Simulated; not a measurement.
## Energy of Al₂O₃ along a strain of the cell

System: Al₂O₃ (Cmc2₁, 10 atoms in the cell).
Method: DFT PBEsol, scalar-relativistic, plane waves, PAW, PAW set soft_1, no spin polarisation.

The 7 runs differ only in the geometry, by a strain of the cell at fixed fractional positions. Against run 4, the strain is εxx = η and εyy = η. The structure derives from a Materials Project entry.

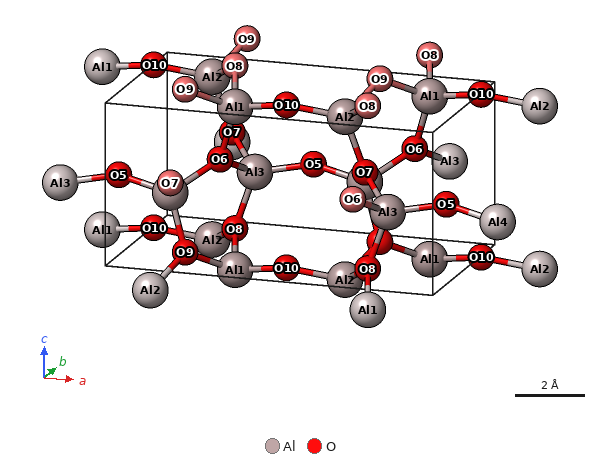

Figure 1. The structure of run 4 (ball-and-stick view of the cell 2 times as large as that of the calculation, set on its symmetry axes, seen slightly off an axis; neighbours outside the cell are drawn fainter; atoms are numbered from 1 in the order of the input).

**Input of run 4**
```yaml
crystal:
  lattice:
    - [5.0361760068, -2.8686361392, 0.0]
    - [5.0361760068, 2.8686361392, 0.0]
    - [0.0, 0.0, 4.9408654884]
  atoms:
    - { symbol: Al, position: [0.9926472161, 0.6717424886, 0.9311962135] }
    - { symbol: Al, position: [0.3282575114, 0.0073527839, 0.9311962135] }
    - { symbol: Al, position: [0.6717424886, 0.9926472161, 0.4311962135] }
    - { symbol: Al, position: [0.0073527839, 0.3282575114, 0.4311962135] }
    - { symbol: O, position: [0.7811670664, 0.2188329336, 0.4913481659] }
    - { symbol: O, position: [0.8984411295, 0.6588190404, 0.5869997035] }
    - { symbol: O, position: [0.3411809596, 0.1015588705, 0.5869997035] }
    - { symbol: O, position: [0.6588190404, 0.8984411295, 0.0869997035] }
    - { symbol: O, position: [0.1015588705, 0.3411809596, 0.0869997035] }
    - { symbol: O, position: [0.2188329336, 0.7811670664, 0.9913481659] }
basis:
  ecutwfc: 520.0
kpoints:
  mp_grid: { grid: [6, 6, 6] }
hamiltonian:
  xc: pbesol
  pseudopotentials: { kind: paw, paw: { folder: soft_1 } }
scf:
  occupations: { method: gaussian, width: 0.05 }
output:
  forces: true
  stress: true
  eigenvalues: true
```

Command:
```bash
dft run input.yaml --threads 4 --pin off --max-ram 8192MiB --backend cpu --events-out ev --progress --plain --runs-dir out
```

Run 6 differs from it as follows:
```diff
-    - [5.0361760068, -2.8686361392, 0.0]
-    - [5.0361760068, 2.8686361392, 0.0]
+    - [5.4002369229, -3.0760074264, 0.0]
+    - [5.4002369229, 3.0760074264, 0.0]
```

**Results, with one run withheld**

| run | strain parameter η (%) | free energy per atom, from the lowest run given (meV) | pressure (GPa) | gap on the mesh (eV) |
| --- | --- | --- | --- | --- |
| 1 | −14.4578 | 549.26 | 63.17 | 5.32 |
| 2 | −10.8434 | 193.29 | 34.56 | 5.06 |
| 3 | −7.2289 | 9.71 | 14.26 | 4.68 |
| 4 | 0.0000 | 0.00 | −9.85 | 3.60 |
| 5 | 3.6145 | 114.97 | −16.48 | 2.99 |
| 6 | 7.2289 | ? | ? | ? |
| 7 | 10.8434 | 482.01 | −23.31 | 1.76 |

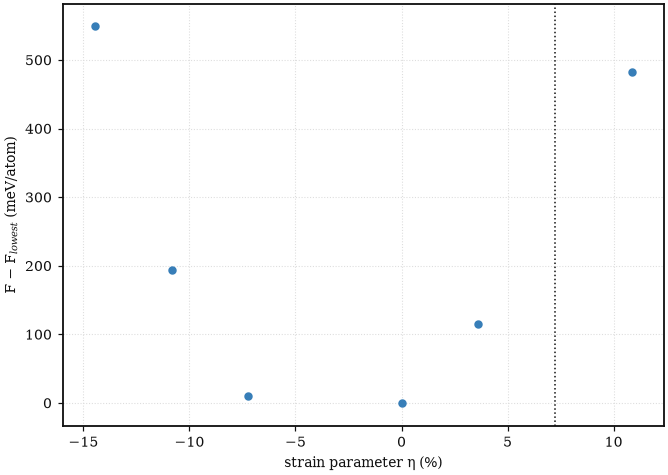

Figure 2. Free energy per atom of the runs given; the dotted line marks run 6.

Estimate the energy of run 6 from the others.

A cubic polynomial in the coordinate, fitted to the 6 runs given, misses them by at most 4.34 meV per atom. With x = η + 3.0120, it reads F = −48.849 + 4.3909 x + 3.8087 x² − 0.098432 x³ (meV per atom). At run 6 it gives 289.84 meV per atom, and the run itself gives 280.94. The fit has its minimum at η = −3.5761 %. So low a polynomial doesn't follow these energies more closely. The gap on the mesh goes, without turning, from 5.32 eV in run 1 to 1.76 eV in run 7; run 6 has 2.37 eV. These are gaps of this functional on this mesh, which can miss the band edges; they aren't the measured gap.

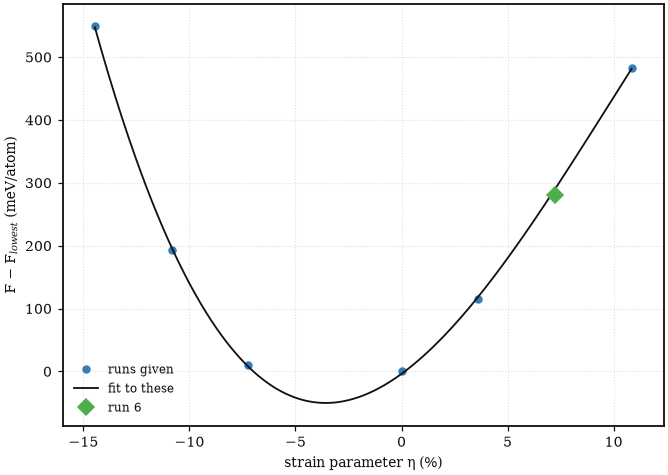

Figure 3. The fit and the withheld run.

**Output, shortened to warnings, some set-up lines, iterations and results (run 6)**
```
Warning: [file] the record states the generating functional pbe (its physics header spells it `PBE`), which answers neither for hamiltonian.xc's functional nor for the pbesol family's — results may be inconsistent (PPs are generated against a specific XC)
Warning: [file] the record states the generating functional pbe (its physics header spells it `PBE`), which answers neither for hamiltonian.xc's functional nor for the pbesol family's — results may be inconsistent (PPs are generated against a specific XC)
Basis set: ecut = 520 eV, 4417 PW (Γ), exchange–correlation on 96×96×80 points (8 copies of the dense FFT grid, shifted against one another)
Symmetry: 4 space group operations
k-points: 52 of 216 (time reversal used)
Initial density: superposition of atomic densities (chi_scale 0.1, normalization cell, long waves kept (reshape's long-wave potential 0.01 eV rms))
[...]
SCF iter   1: F=—  HF=-5478.258160 eV  |F-HF|=—  |Δ(HF+E_count)|=         —  Δρ=8.97e-2  dr2=1.57e1  ethr=3.10e-3  ⟨swp⟩=6.1  Hψ=8121  notcnv=0  defer=12
SCF iter   2: F=—  HF=-5474.604284 eV  |F-HF|=—  |Δ(HF+E_count)|=    3.65e0  Δρ=4.62e-2  dr2=1.50e0  ethr=3.10e-3  ⟨swp⟩=3.4  Hψ=4358  notcnv=0  defer=185
SCF iter   3: F=—  HF=-5474.354871 eV  |F-HF|=—  |Δ(HF+E_count)|=   2.49e-1  Δρ=1.86e-2  dr2=4.68e-1  ethr=3.10e-3  ⟨swp⟩=2.7  Hψ=3219  notcnv=0  defer=123
SCF iter   4: F=—  HF=-5474.362770 eV  |F-HF|=—  |Δ(HF+E_count)|=   7.90e-3  Δρ=1.42e-2  dr2=2.61e-1  ethr=9.75e-4  ⟨swp⟩=2.2  Hψ=2471  notcnv=0  defer=71
SCF iter   5: F=—  HF=-5474.317742 eV  |F-HF|=—  |Δ(HF+E_count)|=   4.50e-2  Δρ=2.66e-3  dr2=1.00e-2  ethr=5.43e-4  ⟨swp⟩=3.0  Hψ=3376  notcnv=0  defer=147
SCF iter   6: F=—  HF=-5474.322213 eV  |F-HF|=—  |Δ(HF+E_count)|=   4.47e-3  Δρ=3.10e-4  dr2=2.53e-4  ethr=2.09e-5  ⟨swp⟩=2.0  Hψ=2715  notcnv=0  defer=95
SCF iter   7: F=—  HF=-5474.322679 eV  |F-HF|=—  |Δ(HF+E_count)|=   4.66e-4  Δρ=6.36e-5  dr2=1.76e-5  ethr=5.27e-7  ⟨swp⟩=2.0  Hψ=2433  notcnv=0  defer=95
SCF iter   8: F=—  HF=-5474.322776 eV  |F-HF|=—  |Δ(HF+E_count)|=   9.76e-5  Δρ=1.29e-5  dr2=5.44e-7  ethr=3.68e-8  ⟨swp⟩=2.0  Hψ=2743  notcnv=0  defer=95
SCF iter   9: F=-5474.322777 eV  HF=-5474.322777 eV  |F-HF|=5.62e-8  |Δ(HF+E_count)|=   7.89e-7  Δρ=3.72e-6  dr2=4.25e-8  ethr=2.08e-10  ⟨swp⟩=12.2  Hψ=8478  notcnv=0
SCF 1 converged in 9 iterations: F = -5474.322777 eV  dr2 = 4.25e-8
SCF converged after 9 iterations
Free energy (F): -5474.322777 eV
Harris-Foulkes:  -5474.322777 eV  (|F-HF|=5.62e-8)
Internal energy: -5474.322777 eV  (E = F + TS)
E sigma→0 (E₀):  -5474.322777 eV
Fermi energy:    2.521199 eV
--- Per-component energies (eV) ---
  E_band       = -239.835656
  E_kinetic    = 1088.725347
  E_local      = -3123.850092  (includes V_loc(G=0)·N_el)
  E_nonlocal   = 349.022893
  E_hartree    = 1185.468778
  E_xc         = -568.083127
  E_vxc        = -654.308601  (∫ρ·V_xc dr)
  E_paw        = -2765.885165  (= ΣΔE_a)
  E_vpaw       = -270.358645  (= ΣTr[D̂ρ^β])
  E_aug_tail   = 0.001257  (compensation charges beyond the density's cutoff)
  E_ewald      = -1640.010952
  E_core_change = 0.288284  (= ΣΔE_core)
  E_smearing   = -0.000000  (= −TS)
  E_closure    = -0.000000  (closes the sum)
  Σ components = -5474.322777   (vs F -5474.322777, Δ=0.00e0)
--- Forces (eV/Å), atoms counted from 1 ---
  atom   1  Al     1.35130533    -0.21245154     0.72257766
  atom   2  Al    -1.35130533    -0.21245154     0.72257766
  atom   3  Al     1.35130533     0.21245154     0.72257766
  atom   4  Al    -1.35130533     0.21245154     0.72257766
  atom   5  O      0.00000000    -1.13959945    -0.68152697
  atom   6  O     -0.33817380     0.04661939    -0.38182183
  atom   7  O      0.33817380     0.04661939    -0.38182183
  atom   8  O     -0.33817380    -0.04661939    -0.38182183
  atom   9  O      0.33817380    -0.04661939    -0.38182183
  atom  10  O      0.00000000     1.13959945    -0.68152697
  max |Σ_I F_I| component: 3.06e-5 eV/Å
--- Stress (GPa, compression-positive) ---
      -33.145398       0.000000       0.000000
        0.000000     -20.670952       0.000000
        0.000000       0.000000      -8.441879
  P = ⅓ Tr σ = -20.7527 GPa (-207.527 kbar)
```

The program warns: the PAW datasets were made with another functional.

Timing: 7 timed runs behind this (PBEsol single point; inputs of 10 atoms) took 1.9 to 2.6 s of wall time each (median 2.2 s), on 4 threads of AMD EPYC 9R45 (Zen 5). The hosts were shared, and the program was a development build.
